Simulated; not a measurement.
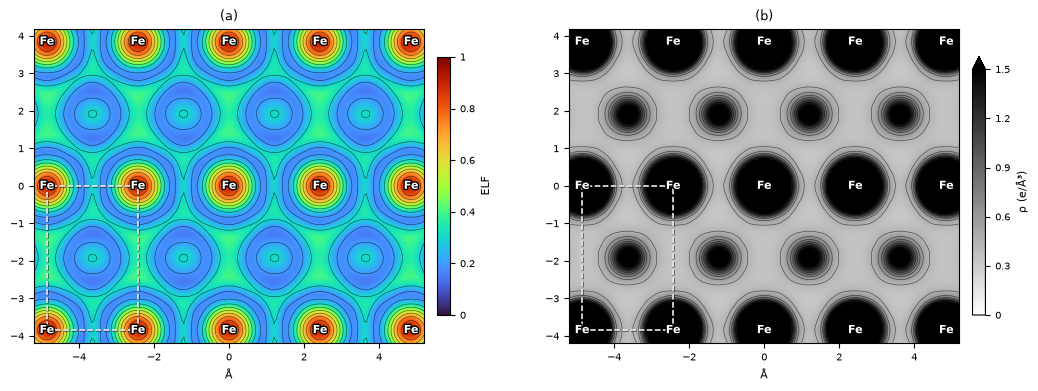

Figure. Fe. (a) electron localisation function; (b) valence electron density on the (010) plane of the conventional cell.

Space group P6₃/mmc; a structure from a database of computed crystals, not necessarily the ambient phase; the program warned that a starting moment wasn't kept; spin-polarised, but the moments vanished.

Computed with Kohn-Sham DFT of a periodic cell, PBEsol, built-in PAW.

Core electrons are frozen (PAW), and the valence fields are smoothed inside the atomic spheres.

> Interpret the plot.

Atoms in the plane: Fe. Atoms just off the plane (Fe, 0.7 Å away) can leave unmarked features too. Fe–Fe (2.43 Å): ρ at the midpoint is about 0.4 e/Å³; the ELF is about 0.30 at the midpoint (no localised pair shows between them). Between the atoms the lowest density in this plane is 0.33 e/Å³. The features right at Fe lie inside the PAW spheres, where the map follows smoothed inner orbitals and isn't to be read closely.

Time and hardware: the PBEsol cell relaxation behind this (2 atoms in its input) took 13 s on 2 threads of Arm Neoverse V2, with a peak memory of 0.33 GiB. The host was shared with other jobs. The program was a development build.
